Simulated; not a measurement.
**CH₆AlBS: a few dozen steps of dynamics**

Aim: follow CH₆AlBS for 50 steps with a Nosé-Hoover thermostat (1000 K) and see how far bonds stretch and how energy moves between motion and potential.

Method: r2SCAN/def2-SVP with D4 dispersion; program: unnamed code, Gaussian basis.

## Step 1: The geometry

An earlier PBE0-D4 in a triple-zeta def2 set relaxation fixed the geometry.

SMILES `[CH3][AlH][BH]S`, 10 atoms, charge 0, spin multiplicity 1.

Atoms are counted from 1 here; the program's logs count them from 0.

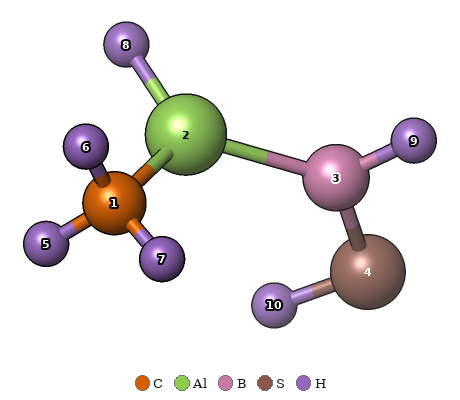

The structure; carbon orange, aluminium green, boron pink, sulfur brown, hydrogen purple; atoms are numbered from 1 in the order of the file.

## Step 2: The run

File in.yaml:

```yaml
crystal:
  periodic: [false, false, false]
  atoms:
    - {symbol: C, position_ang: [-1.000019, 1.553491, -0.003023]}
    - {symbol: Al, position_ang: [0.650643, 0.507866, -0.120708]}
    - {symbol: B, position_ang: [0.821213, -1.440550, 0.688763]}
    - {symbol: S, position_ang: [0.454102, -2.962888, -0.134711]}
    - {symbol: H, position_ang: [-1.415034, 1.712236, -1.005198]}
    - {symbol: H, position_ang: [-0.799946, 2.550186, 0.404208]}
    - {symbol: H, position_ang: [-1.774777, 1.085244, 0.607515]}
    - {symbol: H, position_ang: [1.891840, 1.156053, -0.888545]}
    - {symbol: H, position_ang: [1.184321, -1.669905, 1.809837]}
    - {symbol: H, position_ang: [0.070961, -2.542935, -1.355239]}
basis:
  gaussian: {orbitals: def2-SVP}
hamiltonian: {xc: {name: r2SCAN}, dispersion: d4}
md: {timestep: 1 fs, n_steps: 50, ensemble: nvt_nose_hoover, temperature: 1000, initial_velocities: maxwell_boltzmann, seed: 605}
```

Command:

```bash
> dft run in.yaml --threads 2 --pin off --events-out ev --progress --plain --max-ram 4352MiB
```

What it wrote:

```text
Functional definition: r2SCAN
  name "r2SCAN"
  cite "Furness, Kaplan, Ning, Perdew & Sun, J. Phys. Chem. Lett. 11, 8208 (2020) doi:10.1021/acs.jpclett.0c02405"
  cite "Furness, Kaplan, Ning, Perdew & Sun, J. Phys. Chem. Lett. 11, 9248 (2020) doi:10.1021/acs.jpclett.0c03077"
  parent r2scan
  parameter k0 = 0.174
  parameter k1 = 0.065
  parameter a1 = 4.9479
  exchange = r2scan_x(k0 = k0, k1 = k1, a1 = a1)
  correlation = r2scan_c
1058 factors; their error is unknown
mean field evaluation 1: about -19225.5974 eV, gradient 5.5e1 eV
mean field evaluation 2: about -19217.1508 eV, gradient 7.2e1 eV
mean field evaluation 4: about -19233.9785 eV, gradient 2.8e0 eV
mean field evaluation 8: about -19234.0050 eV, gradient 5.1e-2 eV
mean field evaluation 16: about -19233.9551 eV, gradient 6.4e-5 eV
mean field -19233.95510078 eV, -706.8348127105 hartree, gradient 1.3e-5 eV, S^2 0.000000; 0 other end points of the search recorded, 0 dependent functions left out
the calculation of the forces begins
reference -19233.95511252 eV, -706.8348131422 hartree; 23, 23 occupied and 71, 71 virtual orbitals, 1058 factors
md step     0: t =     0.00 fs  T =  1000.0 K  F+E_penalty+E_count = -19234.00024911 eV  E_kin = 1.034080 eV  conserved = -19232.96616912 eV  (28 SCF iters)
these checks for a lower state are left out or cut short: starts, cluster_reference, orbital_swaps, neighbouring_geometries, increment
1058 factors; their error is unknown
mean field -19233.93951103 eV, -706.8342397981 hartree, gradient 1.5e-5 eV, S^2 0.000000; 0 other end points of the search recorded, 0 dependent functions left out
the calculation of the forces begins
reference -19233.93952283 eV, -706.8342402317 hartree; 23, 23 occupied and 71, 71 virtual orbitals, 1058 factors
md step     1: t =     1.00 fs  T =   986.2 K  F+E_penalty+E_count = -19233.98470983 eV  E_kin = 1.019852 eV  conserved = -19232.96485859 eV  (28 SCF iters, 3 dispersion substeps)
these checks for a lower state are left out or cut short: starts, cluster_reference, orbital_swaps, neighbouring_geometries, increment
1058 factors; their error is unknown
mean field evaluation 32: about -19233.8710 eV, gradient 1.4e-5 eV
mean field -19233.87096815 eV, -706.8317208936 hartree, gradient 1.4e-5 eV, S^2 0.000000; 0 other end points of the search recorded, 0 dependent functions left out
the calculation of the forces begins
reference -19233.87098000 eV, -706.8317213291 hartree; 23, 23 occupied and 71, 71 virtual orbitals, 1058 factors
md step     2: t =     2.00 fs  T =   922.6 K  F+E_penalty+E_count = -19233.91622898 eV  E_kin = 0.953992 eV  conserved = -19232.96224163 eV  (29 SCF iters, 3 dispersion substeps)
[... from here on, the SCF cycles and remarks between the steps are left out ...]
md step     3: t =     3.00 fs  T =   845.1 K  F+E_penalty+E_count = -19233.83446172 eV  E_kin = 0.873857 eV  conserved = -19232.96062768 eV  (30 SCF iters, 3 dispersion substeps)
md step     4: t =     4.00 fs  T =   780.2 K  F+E_penalty+E_count = -19233.76699838 eV  E_kin = 0.806817 eV  conserved = -19232.96024693 eV  (30 SCF iters, 3 dispersion substeps)
md step     5: t =     5.00 fs  T =   735.0 K  F+E_penalty+E_count = -19233.72102671 eV  E_kin = 0.760047 eV  conserved = -19232.96111848 eV  (30 SCF iters, 3 dispersion substeps)
md step     6: t =     6.00 fs  T =   697.5 K  F+E_penalty+E_count = -19233.68354508 eV  E_kin = 0.721223 eV  conserved = -19232.96257016 eV  (30 SCF iters, 3 dispersion substeps)
md step     7: t =     7.00 fs  T =   649.5 K  F+E_penalty+E_count = -19233.63391147 eV  E_kin = 0.671657 eV  conserved = -19232.96264686 eV  (30 SCF iters, 3 dispersion substeps)
md step     8: t =     8.00 fs  T =   592.0 K  F+E_penalty+E_count = -19233.57226379 eV  E_kin = 0.612180 eV  conserved = -19232.96065389 eV  (31 SCF iters, 3 dispersion substeps)
md step     9: t =     9.00 fs  T =   549.4 K  F+E_penalty+E_count = -19233.52679913 eV  E_kin = 0.568117 eV  conserved = -19232.95946418 eV  (31 SCF iters, 3 dispersion substeps)
md step    10: t =    10.00 fs  T =   536.9 K  F+E_penalty+E_count = -19233.51472582 eV  E_kin = 0.555166 eV  conserved = -19232.96059482 eV  (30 SCF iters, 3 dispersion substeps)
md step    11: t =    11.00 fs  T =   543.4 K  F+E_penalty+E_count = -19233.52216243 eV  E_kin = 0.561964 eV  conserved = -19232.96153618 eV  (28 SCF iters, 3 dispersion substeps)
md step    12: t =    12.00 fs  T =   555.5 K  F+E_penalty+E_count = -19233.53454581 eV  E_kin = 0.574437 eV  conserved = -19232.96180710 eV  (31 SCF iters, 3 dispersion substeps)
md step    13: t =    13.00 fs  T =   566.5 K  F+E_penalty+E_count = -19233.54588021 eV  E_kin = 0.585811 eV  conserved = -19232.96218778 eV  (31 SCF iters, 3 dispersion substeps)
md step    14: t =    14.00 fs  T =   572.4 K  F+E_penalty+E_count = -19233.55108271 eV  E_kin = 0.591915 eV  conserved = -19232.96176461 eV  (30 SCF iters, 3 dispersion substeps)
md step    15: t =    15.00 fs  T =   579.0 K  F+E_penalty+E_count = -19233.55637324 eV  E_kin = 0.598746 eV  conserved = -19232.96075867 eV  (30 SCF iters, 3 dispersion substeps)
md step    16: t =    16.00 fs  T =   598.5 K  F+E_penalty+E_count = -19233.57585260 eV  E_kin = 0.618914 eV  conserved = -19232.96067008 eV  (29 SCF iters, 3 dispersion substeps)
md step    17: t =    17.00 fs  T =   631.9 K  F+E_penalty+E_count = -19233.61081183 eV  E_kin = 0.653399 eV  conserved = -19232.96182166 eV  (30 SCF iters, 3 dispersion substeps)
md step    18: t =    18.00 fs  T =   665.1 K  F+E_penalty+E_count = -19233.64528307 eV  E_kin = 0.687754 eV  conserved = -19232.96270333 eV  (30 SCF iters, 3 dispersion substeps)
md step    19: t =    19.00 fs  T =   687.7 K  F+E_penalty+E_count = -19233.66719175 eV  E_kin = 0.711091 eV  conserved = -19232.96212209 eV  (30 SCF iters, 3 dispersion substeps)
md step    20: t =    20.00 fs  T =   705.2 K  F+E_penalty+E_count = -19233.68375030 eV  E_kin = 0.729233 eV  conserved = -19232.96145716 eV  (30 SCF iters, 3 dispersion substeps)
md step    21: t =    21.00 fs  T =   724.6 K  F+E_penalty+E_count = -19233.70327288 eV  E_kin = 0.749346 eV  conserved = -19232.96185490 eV  (30 SCF iters, 3 dispersion substeps)
md step    22: t =    22.00 fs  T =   741.6 K  F+E_penalty+E_count = -19233.72013428 eV  E_kin = 0.766827 eV  conserved = -19232.96229233 eV  (30 SCF iters, 3 dispersion substeps)
md step    23: t =    23.00 fs  T =   748.3 K  F+E_penalty+E_count = -19233.72642621 eV  E_kin = 0.773773 eV  conserved = -19232.96275516 eV  (30 SCF iters, 3 dispersion substeps)
md step    24: t =    24.00 fs  T =   738.9 K  F+E_penalty+E_count = -19233.71561061 eV  E_kin = 0.764063 eV  conserved = -19232.96280578 eV  (30 SCF iters, 3 dispersion substeps)
md step    25: t =    25.00 fs  T =   715.2 K  F+E_penalty+E_count = -19233.68895305 eV  E_kin = 0.739583 eV  conserved = -19232.96180088 eV  (30 SCF iters, 3 dispersion substeps)
md step    26: t =    26.00 fs  T =   691.4 K  F+E_penalty+E_count = -19233.66214470 eV  E_kin = 0.714957 eV  conserved = -19232.96079678 eV  (30 SCF iters, 3 dispersion substeps)
md step    27: t =    27.00 fs  T =   680.7 K  F+E_penalty+E_count = -19233.65008292 eV  E_kin = 0.703875 eV  conserved = -19232.96101323 eV  (30 SCF iters, 3 dispersion substeps)
md step    28: t =    28.00 fs  T =   679.6 K  F+E_penalty+E_count = -19233.64905946 eV  E_kin = 0.702790 eV  conserved = -19232.96230865 eV  (31 SCF iters, 3 dispersion substeps)
md step    29: t =    29.00 fs  T =   670.6 K  F+E_penalty+E_count = -19233.63933814 eV  E_kin = 0.693477 eV  conserved = -19232.96317334 eV  (30 SCF iters, 3 dispersion substeps)
md step    30: t =    30.00 fs  T =   642.1 K  F+E_penalty+E_count = -19233.60780945 eV  E_kin = 0.664020 eV  conserved = -19232.96238770 eV  (30 SCF iters, 3 dispersion substeps)
md step    31: t =    31.00 fs  T =   603.7 K  F+E_penalty+E_count = -19233.56531684 eV  E_kin = 0.624298 eV  conserved = -19232.96088744 eV  (30 SCF iters, 3 dispersion substeps)
md step    32: t =    32.00 fs  T =   575.5 K  F+E_penalty+E_count = -19233.53418469 eV  E_kin = 0.595131 eV  conserved = -19232.96017651 eV  (30 SCF iters, 3 dispersion substeps)
md step    33: t =    33.00 fs  T =   568.1 K  F+E_penalty+E_count = -19233.52587663 eV  E_kin = 0.587469 eV  conserved = -19232.96080005 eV  (30 SCF iters, 3 dispersion substeps)
md step    34: t =    34.00 fs  T =   572.5 K  F+E_penalty+E_count = -19233.53072507 eV  E_kin = 0.591986 eV  conserved = -19232.96245292 eV  (30 SCF iters, 3 dispersion substeps)
md step    35: t =    35.00 fs  T =   568.1 K  F+E_penalty+E_count = -19233.52512336 eV  E_kin = 0.587504 eV  conserved = -19232.96271010 eV  (30 SCF iters, 3 dispersion substeps)
md step    36: t =    36.00 fs  T =   551.3 K  F+E_penalty+E_count = -19233.50463864 eV  E_kin = 0.570129 eV  conserved = -19232.96100592 eV  (30 SCF iters, 3 dispersion substeps)
md step    37: t =    37.00 fs  T =   541.9 K  F+E_penalty+E_count = -19233.49222847 eV  E_kin = 0.560380 eV  conserved = -19232.95977266 eV  (30 SCF iters, 3 dispersion substeps)
md step    38: t =    38.00 fs  T =   555.3 K  F+E_penalty+E_count = -19233.50527473 eV  E_kin = 0.574216 eV  conserved = -19232.96047280 eV  (29 SCF iters, 3 dispersion substeps)
md step    39: t =    39.00 fs  T =   582.4 K  F+E_penalty+E_count = -19233.53343898 eV  E_kin = 0.602250 eV  conserved = -19232.96220627 eV  (30 SCF iters, 3 dispersion substeps)
md step    40: t =    40.00 fs  T =   600.0 K  F+E_penalty+E_count = -19233.55087094 eV  E_kin = 0.620446 eV  conserved = -19232.96316476 eV  (30 SCF iters, 3 dispersion substeps)
md step    41: t =    41.00 fs  T =   594.5 K  F+E_penalty+E_count = -19233.54286843 eV  E_kin = 0.614765 eV  conserved = -19232.96264022 eV  (30 SCF iters, 3 dispersion substeps)
md step    42: t =    42.00 fs  T =   572.4 K  F+E_penalty+E_count = -19233.51705328 eV  E_kin = 0.591927 eV  conserved = -19232.96147359 eV  (29 SCF iters, 3 dispersion substeps)
md step    43: t =    43.00 fs  T =   552.0 K  F+E_penalty+E_count = -19233.49289910 eV  E_kin = 0.570830 eV  conserved = -19232.96021707 eV  (31 SCF iters, 3 dispersion substeps)
md step    44: t =    44.00 fs  T =   551.9 K  F+E_penalty+E_count = -19233.49072817 eV  E_kin = 0.570718 eV  conserved = -19232.95998407 eV  (31 SCF iters, 3 dispersion substeps)
md step    45: t =    45.00 fs  T =   572.7 K  F+E_penalty+E_count = -19233.51243691 eV  E_kin = 0.592172 eV  conserved = -19232.96215866 eV  (31 SCF iters, 3 dispersion substeps)
md step    46: t =    46.00 fs  T =   586.9 K  F+E_penalty+E_count = -19233.52678087 eV  E_kin = 0.606884 eV  conserved = -19232.96382918 eV  (31 SCF iters, 3 dispersion substeps)
md step    47: t =    47.00 fs  T =   572.9 K  F+E_penalty+E_count = -19233.50904572 eV  E_kin = 0.592381 eV  conserved = -19232.96269345 eV  (31 SCF iters, 3 dispersion substeps)
md step    48: t =    48.00 fs  T =   542.8 K  F+E_penalty+E_count = -19233.47383512 eV  E_kin = 0.561303 eV  conserved = -19232.96063537 eV  (31 SCF iters, 3 dispersion substeps)
md step    49: t =    49.00 fs  T =   523.1 K  F+E_penalty+E_count = -19233.45075372 eV  E_kin = 0.540911 eV  conserved = -19232.95998672 eV  (31 SCF iters, 3 dispersion substeps)
these checks for a lower state are left out or cut short: starts, cluster_reference, orbital_swaps, neighbouring_geometries, increment
1058 factors; their error is unknown
mean field -19233.40046958 eV, -706.8144303898 hartree, gradient 1.2e-5 eV, S^2 0.000000; 0 other end points of the search recorded, 0 dependent functions left out
the calculation of the forces begins
reference -19233.40048088 eV, -706.8144308052 hartree; 23, 23 occupied and 71, 71 virtual orbitals, 1058 factors
1058 factors; their error is unknown
mean field evaluation 416: about -19233.4504 eV, gradient 3.4e-1 eV
mean field -19233.40046958 eV, -706.8144303898 hartree, gradient 1.2e-5 eV, S^2 0.000000; 1 other end points of the search recorded, 0 dependent functions left out
the calculation of the forces begins
reference -19233.40048088 eV, -706.8144308052 hartree; 23, 23 occupied and 71, 71 virtual orbitals, 1058 factors
md step    50: t =    50.00 fs  T =   522.7 K  F+E_penalty+E_count = -19233.44948283 eV  E_kin = 0.540524 eV  conserved = -19232.96116516 eV  (29 SCF iters, 3 dispersion substeps)
Total energy: -19233.44949414 eV, -706.8162320093 hartree
Atom 0 at    -1.085599     1.189233    -0.145680 Å, force     0.544387    -0.370998     1.220175 eV/Å
Atom 1 at     0.710567     0.262576    -0.068601 Å, force    -0.292631    -0.261302     0.527737 eV/Å
Atom 2 at     1.122234    -1.463903     1.063549 Å, force    -0.762600    -0.217693    -1.157567 eV/Å
Atom 3 at     0.324498    -2.551739    -0.234961 Å, force     0.609038    -0.317422     1.153436 eV/Å
Atom 4 at    -1.723925     0.615999    -0.852419 Å, force     0.016180     0.275715     0.264030 eV/Å
Atom 5 at    -0.921815     2.212921    -0.533631 Å, force    -0.351197    -0.097702     0.111696 eV/Å
Atom 6 at    -1.560522     1.210072     0.912056 Å, force     0.542840     0.057949    -1.649536 eV/Å
Atom 7 at     1.871862     0.196415    -1.151755 Å, force    -0.106356     0.438300    -0.380312 eV/Å
Atom 8 at     1.512011    -2.146048     1.957005 Å, force    -0.026196    -0.001047     0.446232 eV/Å
Atom 9 at     0.289377    -1.718688    -1.284370 Å, force    -0.173465     0.494200    -0.535890 eV/Å
Dipole moment:    -0.124849     0.237838    -0.007146 e Å
```

It took 91 s on 2 threads of AMD EPYC 9R14, shared host.

## Step 3: The trajectory

One row in 4; energies are counted from the first frame:

```
time (fs)  T (K)  potential (meV)  conserved (meV)  B3–S4 (Å)
      0.0   1000              0.0             0.00      1.769
      4.0    780            233.3             5.92      1.795
      8.0    592            428.0             5.52      1.819
     12.0    556            465.7             4.36      1.832
     16.0    599            424.4             5.50      1.826
     20.0    705            316.5             4.71      1.805
     24.0    739            284.6             3.36      1.776
     28.0    680            351.2             3.86      1.752
     32.0    576            466.1             5.99      1.749
     36.0    551            495.6             5.16      1.770
     40.0    600            449.4             3.00      1.804
     44.0    552            509.5             6.18      1.839
     48.0    543            526.4             5.53      1.865
```

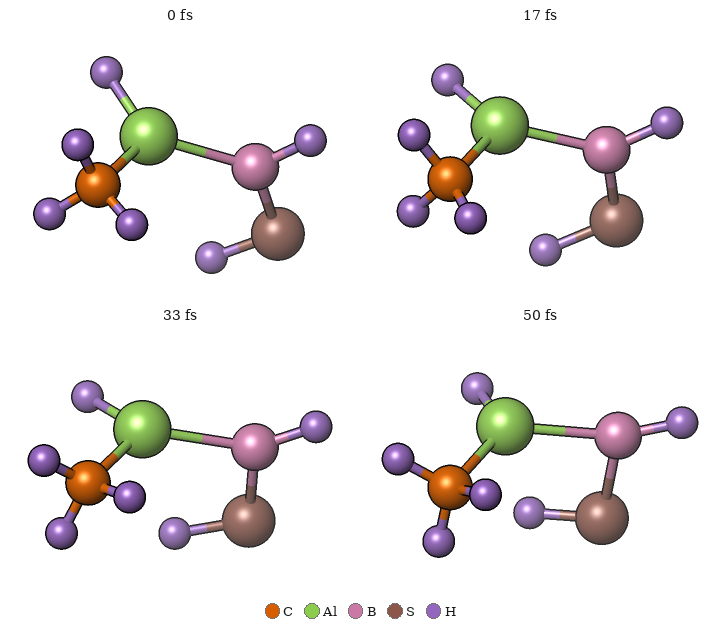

Four frames; sticks are those of the first frame.

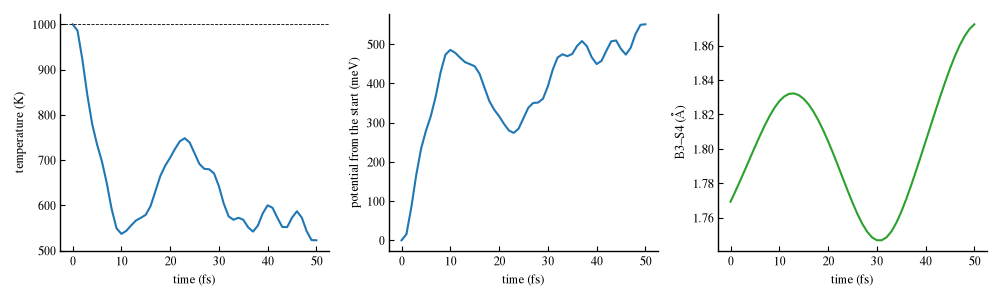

Temperature (the set value dashed), potential energy and the bond that swings most.

Positions (Å) and forces (eV/Å) at 50.0 fs:

```xyz
10

C    -1.086    1.189   -0.146    0.544   -0.371    1.220
Al    0.711    0.263   -0.069   -0.293   -0.261    0.528
B     1.122   -1.464    1.064   -0.763   -0.218   -1.158
S     0.324   -2.552   -0.235    0.609   -0.317    1.153
H    -1.724    0.616   -0.852    0.016    0.276    0.264
H    -0.922    2.213   -0.534   -0.351   -0.098    0.112
H    -1.561    1.210    0.912    0.543    0.058   -1.650
H     1.872    0.196   -1.152   -0.106    0.438   -0.380
H     1.512   -2.146    1.957   -0.026   -0.001    0.446
H     0.289   -1.719   -1.284   -0.173    0.494   -0.536
```

## Step 4: Summary of results

```
                              quantity                          value
                                length             50 steps of 1.0 fs
     temperature, first and last frame                    1000, 523 K
              temperature, second half  mean 592 K, from 523 to 715 K
                swing of the potential                        551 meV
largest change of the conserved energy                       6.70 meV
                        range of B3–S4               1.747 to 1.872 Å
```

What this shows: From 1000 K at the start the temperature swings between 523 and 1000 K: with 10 atoms it has no steady value yet; starting near a minimum, about half of the kinetic energy flows into the potential. The conserved energy moves by 6.70 meV, 1.2 % of the potential's swing, so the step is short enough for this stretch. B3–S4 swings as far as any bond, by 0.13 Å; no bond breaks. A run of 50 fs gives no averages.
